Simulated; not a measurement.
# Single-point calculation, with input and output: SnO

The run: single-point calculation of SnO (slab, 8 atoms in the cell). Method and program: DFT, PBE, dispersion d3bj, plane waves, PAW, no spin polarisation.

The structure derives from an entry of the Crystallography Open Database. Figures and captions count atoms from 1; the log counts them from 0 in places.

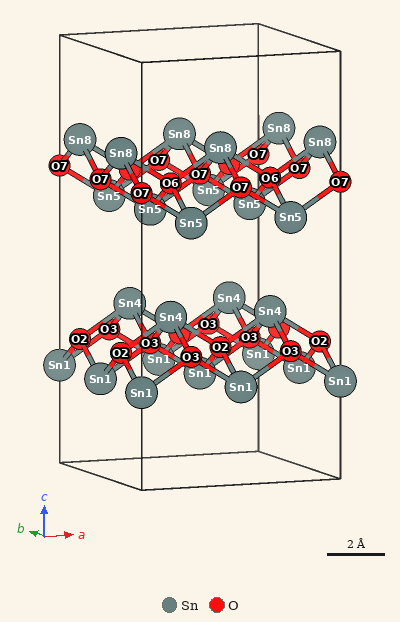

*The structure (ball-and-stick view of the 2 × 2 repeat of the cell, with the vacuum cut short, seen slightly off an axis; atoms are numbered from 1 in the order of the input). An atom can appear more than once, as a periodic image.*

Near neighbours in the periodic cell (some may lie outside the picture): Sn has 4 O at 2.24 to 2.25 Å; O has 4 Sn at 2.24 to 2.25 Å.

**Results in brief**

| quantity | value |
| --- | --- |
| outcome | converged |
| electrons treated | 80 |
| free energy | −26367.8024 eV |
| Fermi energy | −3.994 eV |
| gap on the k-point mesh | 1.86 eV |
| largest force (length of the vector) | 0.002 eV/Å |
| hardware | 2 threads of AMD EPYC (Zen 3), 32 GiB of memory available, shared host |
| wall time | 19 s (CPU time 36 s) |
| peak memory | 1 GiB |

**Remarks**

Settings chosen away from the usual ones: scf.convergence.dr2_threshold set to 1e-09. The program warns: the SCF threshold is looser than advised for the printed stress.

**Input**
```yaml
crystal:
  lattice:
    - [3.8206509696, 5.3093e-06, 0.0]
    - [-5.3093e-06, 3.8206509696, 0.0]
    - [0.0, 0.0, 42.05601803]
  atoms:
    - { symbol: Sn, position: [0.9998506704, 0.9998506704, 0.4008838145] }
    - { symbol: O, position: [0.9998506704, 0.4998506704, 0.4289711847] }
    - { symbol: O, position: [0.4998506704, 0.9998506704, 0.4289474843] }
    - { symbol: Sn, position: [0.4998506704, 0.4998506704, 0.4569987772] }
    - { symbol: Sn, position: [0.4998506704, 0.9998506704, 0.5430012241] }
    - { symbol: O, position: [0.4998506704, 0.4998506704, 0.5710525142] }
    - { symbol: O, position: [0.9998506704, 0.9998506704, 0.5710288139] }
    - { symbol: Sn, position: [0.9998506704, 0.4998506704, 0.5991161871] }
  periodic: [true, true, false]
basis:
  ecutwfc: 420
kpoints:
  mp_grid: { grid: [6, 6, 1] }
hamiltonian:
  xc: pbe
  dispersion: d3bj
scf:
  occupations: { method: gaussian, width: 0.02 }
  convergence: { dr2_threshold: 1.0e-09 }
output:
  forces: true
  eigenvalues: true
  stress: true
```

Run as:
```bash
dft run input.yaml --threads 2 --pin off --max-ram 5120MiB --backend cpu --events-out ev --progress --plain --runs-dir out
```

**What the program printed**
```
Warning: output.stress: scf.convergence.dr2_threshold = 1e-9 eV is looser than the 8e-10 eV advised for a printed stress (1e-10 eV for each atom of the cell: 8). What an SCF threshold leaves in a stress goes as its square root, and in the free energy as the threshold itself, and one threshold admits the most on a small cell: of the crystals measured, under no hybrid functional and no lock of the moments, on runs that ended without the residual-converged pass, on stresses that held no estimate of that error, the worst erred by over 100 MPa in a component at 1e-7 eV an atom and by under 5 at 1e-10. Set scf.convergence.dr2_threshold to 8e-10 eV or tighter. The threshold is an SCF's pass mark: one that does not reach it within its budget of iterations ends unconverged, or closes short of it on a stop that the run arms, and scf.convergence.dr2_threshold's page says what that costs each kind of run
Engine: dft, x86_64-unknown-linux-gnu
Pseudopotentials: kind: paw
Pseudopotential: Sn, paw, valence charge 14, recommended cutoff 420 eV (normal), Sn.paw
Pseudopotential: O, paw, valence charge 6, recommended cutoff 420 eV (normal), O.paw
Functional definition: PBE
  parameter kappa = 0.804
  parameter beta = 0.06672455060314922
  exchange = pbe_x(kappa = kappa, mu = beta*pi^2/3)
  correlation = pbe_c(beta = beta)
Crystal: 8 atoms, lattice volume = 613.907 Å³
Basis set: ecut = 420 eV, 11989 PW (Γ), exchange–correlation on 54×54×576 points (8 copies of the dense FFT grid, shifted against one another)
Bands: 48, of which v1, the nominal top of the filled ones, is band 40 counted from 1 (39 counted from 0)
Symmetry: 8 space group operations
Space group: Pmma (ITA 51), of the structure as read, at distance tolerance 8.5e-5 Å
k-points: 16 of 36
Non-local potential: Sn, projectors of the file, l = 0: 2, l = 1: 2, l = 2: 2, l = 3: 2
Non-local potential: O, projectors of the file, l = 0: 2, l = 1: 2, l = 2: 1
PAW form: soft (Blöchl's): semilocal exchange-correlation on the pseudo side does not see the compensation charge
PAW one-centre angular grid: Sn, 590 points (default); XC on 64 Gauss nodes
PAW one-centre angular grid: O, 110 points (default); XC on 64 Gauss nodes
Initial density: superposition of atomic densities (neutral atoms: chi_scale 0, normalization atom), corrected by the library's trained network
Initial wavefunctions: pseudopotential atomic-orbital guess
Functional: x = pbe(κ = 0.804, μ = 0.2195149727645171), c = pbe(β = 0.06672455060314922)
SCF iter   1: F=—  HF=-26367.799775 eV  |F-HF|=—  |Δ(HF+E_count)|=         —  Δρ=1.30e-3  dr2=3.56e-2  ethr=1.77e-3  ⟨swp⟩=12.1  Hψ=4379  notcnv=0
preconditioner: auto → Resta (q_TF=auto, 1.943 Å⁻¹)  ε∞=1.6  [insulator: Δε(μ)=1.864 eV  Ē_g=17.575 eV  σ=0.020 eV  W_gap=1.00  n_scr=78 (ndim 8)  ℏωp=13.4 eV  f_vac=0.711  D(μ)=0.00/eV (n_scr^D=0)  ε∞_Penn≈1.6  vacuum switching on, ρ_ref=2.2e-2 e/Å³]
SCF iter   2: F=—  HF=-26367.801865 eV  |F-HF|=—  |Δ(HF+E_count)|=   2.09e-3  Δρ=1.38e-3  dr2=1.69e-2  ethr=4.46e-5  ⟨swp⟩=4.9  Hψ=2060  notcnv=0  defer=60
SCF iter   3: F=—  HF=-26367.799733 eV  |F-HF|=—  |Δ(HF+E_count)|=   2.13e-3  Δρ=3.64e-4  dr2=1.25e-3  ethr=2.12e-5  ⟨swp⟩=2.5  Hψ=1031  notcnv=0  defer=60
SCF iter   4: F=—  HF=-26367.802218 eV  |F-HF|=—  |Δ(HF+E_count)|=   2.49e-3  Δρ=1.45e-4  dr2=3.13e-4  ethr=1.56e-6  ⟨swp⟩=3.1  Hψ=1659  notcnv=0  defer=60
SCF iter   5: F=—  HF=-26367.802472 eV  |F-HF|=—  |Δ(HF+E_count)|=   2.54e-4  Δρ=8.99e-5  dr2=6.43e-5  ethr=3.91e-7  ⟨swp⟩=3.8  Hψ=1718  notcnv=0  defer=60
SCF iter   6: F=—  HF=-26367.802565 eV  |F-HF|=—  |Δ(HF+E_count)|=   9.30e-5  Δρ=3.19e-5  dr2=8.72e-6  ethr=8.03e-8  ⟨swp⟩=3.8  Hψ=1670  notcnv=0  defer=60
SCF iter   7: F=—  HF=-26367.802566 eV  |F-HF|=—  |Δ(HF+E_count)|=   5.01e-7  Δρ=1.30e-5  dr2=1.21e-6  ethr=1.09e-8  ⟨swp⟩=3.1  Hψ=1125  notcnv=0  defer=60
SCF iter   8: F=—  HF=-26367.802430 eV  |F-HF|=—  |Δ(HF+E_count)|=   1.36e-4  Δρ=9.29e-6  dr2=5.31e-7  ethr=1.51e-9  ⟨swp⟩=3.3  Hψ=1591  notcnv=0  defer=60
SCF iter   9: F=—  HF=-26367.802431 eV  |F-HF|=—  |Δ(HF+E_count)|=   5.26e-7  Δρ=1.32e-6  dr2=1.23e-8  ethr=6.64e-10  ⟨swp⟩=2.4  Hψ=974  notcnv=0  defer=60
SCF iter  10: F=—  HF=-26367.802431 eV  |F-HF|=—  |Δ(HF+E_count)|=   1.05e-7  Δρ=5.29e-7  dr2=1.40e-9  ethr=1.54e-11  ⟨swp⟩=3.5  Hψ=1654  notcnv=0  defer=60
SCF iter  11: F=-26367.802431 eV  HF=-26367.802431 eV  |F-HF|=3.64e-11  |Δ(HF+E_count)|=  2.55e-10  Δρ=1.04e-7  dr2=4.66e-11  ethr=1.25e-12  ⟨swp⟩=20.4  Hψ=4392  notcnv=0
SCF 1 converged in 11 iterations: F = -26367.802431 eV  dr2 = 4.66e-11
  greatest PAW one-centre occupation: 0.993 electrons in one spin orbital (limit 2), on the Sn atom at site 4 (counted from 0), in its partial waves of l = 2
```

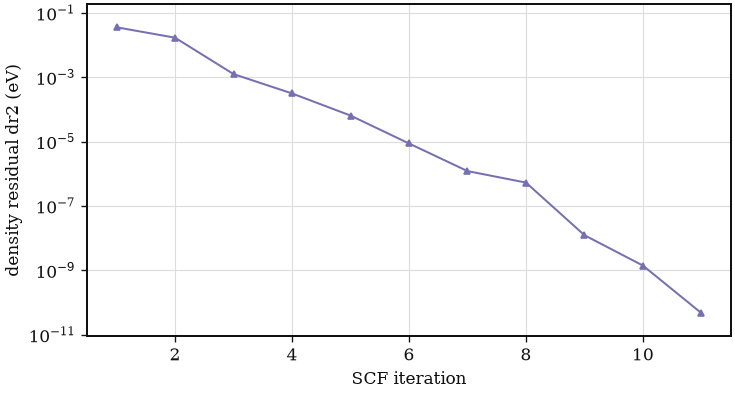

*Convergence of the self-consistent field: density residual dr2 against the SCF iteration.*

The residual falls at every step.

```
SCF converged after 11 iterations
Free energy (F): -26367.802431 eV
Harris-Foulkes:  -26367.802431 eV  (|F-HF|=3.64e-11)
Internal energy: -26367.802431 eV  (E = F + TS)
E sigma→0 (E₀):  -26367.802431 eV
Fermi energy:    -3.994285 eV
--- Per-component energies (eV) ---
  E_band       = -1484.004060
  E_kinetic    = 1445.224195
  E_local      = -278873.978126  (includes V_loc(G=0)·N_el)
  E_nonlocal   = 63.471980
  E_hartree    = 139100.204931
  E_xc         = -1825.246028
  E_vxc        = -759.795112  (∫ρ·V_xc dr)
  E_paw        = -17175.005790  (= ΣΔE_a)
  E_vpaw       = -1559.346495  (= ΣTr[D̂ρ^β])
  E_aug_tail   = 0.009606  (compensation charges beyond the density's cutoff)
  E_ewald      = 130898.807085
  E_disp       = -1.290283  (pairwise vdW)
  E_smearing   = -0.000000  (= −TS)
  E_closure    = -0.000000  (closes the sum)
  Σ components = -26367.802431   (vs F -26367.802431, Δ=0.00e0)
--- Forces (eV/Å), atoms counted from 1 ---
  atom   1  Sn     0.00000000     0.00000000     0.00018910
  atom   2  O     -0.00000000    -0.00000000     0.00100467
  atom   3  O     -0.00000000     0.00000000     0.00016426
  atom   4  Sn     0.00000000     0.00000000    -0.00151418
  atom   5  Sn     0.00000000     0.00000000     0.00151418
  atom   6  O     -0.00000000     0.00000000    -0.00016426
  atom   7  O     -0.00000000     0.00000000    -0.00100467
  atom   8  Sn     0.00000000     0.00000000    -0.00018910
  max |Σ_I F_I| component: 5.42e-20 eV/Å
--- 2D stress c σ (N/m, compression-positive) ---
        0.175153      -0.000000       0.000000
       -0.000000       0.491691       0.000000
        0.000000       0.000000       0.000000
  P = ½ c Tr σ = 0.3334 N/m
--- Band table (eV; the first three rows and the last of 16) ---
  k-point 0: bands = ["-25.9849", "-25.9848", "-25.6233", "-25.6232", "-25.5821", "-25.5818", "-25.5806", "-25.5784", "-25.5707", "-25.5705", "-25.5365", "-25.5361", "-25.5353", "-25.5333", "-25.5060", "-25.5032", "-25.5001", "-25.4998", "-25.4983", "-25.4953", "-24.0549", "-24.0528", "-21.5525", "-21.5525", "-12.4284", "-12.2091", "-10.0564", "-10.0562", "-10.0494", "-10.0475", "-9.4930", "-8.8087", "-7.4700", "-7.4699", "-7.0668", "-7.0657", "-7.0643", "-7.0612", "-5.8526", "-4.9871", "-2.5088", "-2.2315", "-2.2242", "-0.8790 (-0.8790°)", "-0.1168", "-0.0886", "-0.0541", "-0.0306"]
  k-point 1: bands = ["-25.9723", "-25.9720", "-25.6301", "-25.6296", "-25.5852", "-25.5844", "-25.5806", "-25.5804", "-25.5758", "-25.5756", "-25.5746", "-25.5712", "-25.5334", "-25.5330", "-25.5259", "-25.5250", "-25.5004", "-25.4992", "-25.4891", "-25.4891", "-23.8377", "-23.8356", "-21.6828", "-21.6825", "-12.3382", "-12.1561", "-10.0617", "-10.0322", "-9.8842", "-9.8779", "-9.6934", "-9.3152", "-7.7794", "-7.7261", "-7.3051", "-7.3030", "-7.1745", "-6.8746", "-5.7566", "-4.9722", "-1.8662", "-1.7178", "-1.6804 (-1.6803°)", "-1.2332 (-1.2332°)", "-0.5620 (-0.5620°)", "-0.2291", "0.2195", "0.2200"]
  k-point 2: bands = ["-25.9371", "-25.9363", "-25.7568", "-25.7568", "-25.5921", "-25.5919", "-25.5856", "-25.5855", "-25.5754", "-25.5753", "-25.5733", "-25.5732", "-25.5249", "-25.5236", "-25.5050", "-25.5040", "-25.5039", "-25.5039", "-25.4843", "-25.4841", "-23.3102", "-23.3081", "-22.0716", "-22.0706", "-12.0424", "-11.9401", "-10.5086", "-10.4218", "-9.7951", "-9.7342", "-9.3977", "-9.3934", "-8.3003", "-8.2930", "-7.9199", "-7.9192", "-7.0052", "-6.4292", "-5.6571", "-5.2815", "-2.2064", "-1.7235", "-1.5454", "-1.4133", "-0.4370 (-0.4370°)", "-0.2512 (-0.2512°)", "0.4034", "0.8147"]
  k-point 15: bands = ["-25.9194", "-25.9194", "-25.9173", "-25.9173", "-25.5951", "-25.5951", "-25.5855", "-25.5855", "-25.5580", "-25.5580", "-25.5477", "-25.5477", "-25.4926", "-25.4926", "-25.4914", "-25.4914", "-25.4792", "-25.4792", "-25.4724", "-25.4724", "-22.4147", "-22.4147", "-22.4115", "-22.4115", "-12.8662", "-12.8662", "-12.8650", "-12.8650", "-9.2576", "-9.2576", "-9.2556", "-9.2556", "-6.4191", "-6.4191", "-6.4172", "-6.4172", "-6.2212", "-6.2212", "-6.0809", "-6.0809", "-2.3688", "-2.3688", "-2.2550", "-2.2550", "-0.4201", "-0.4201", "-0.2553", "-0.2553"]
  ° read free of the cell's end (the report's vacuum.weakly_bound_levels)
```
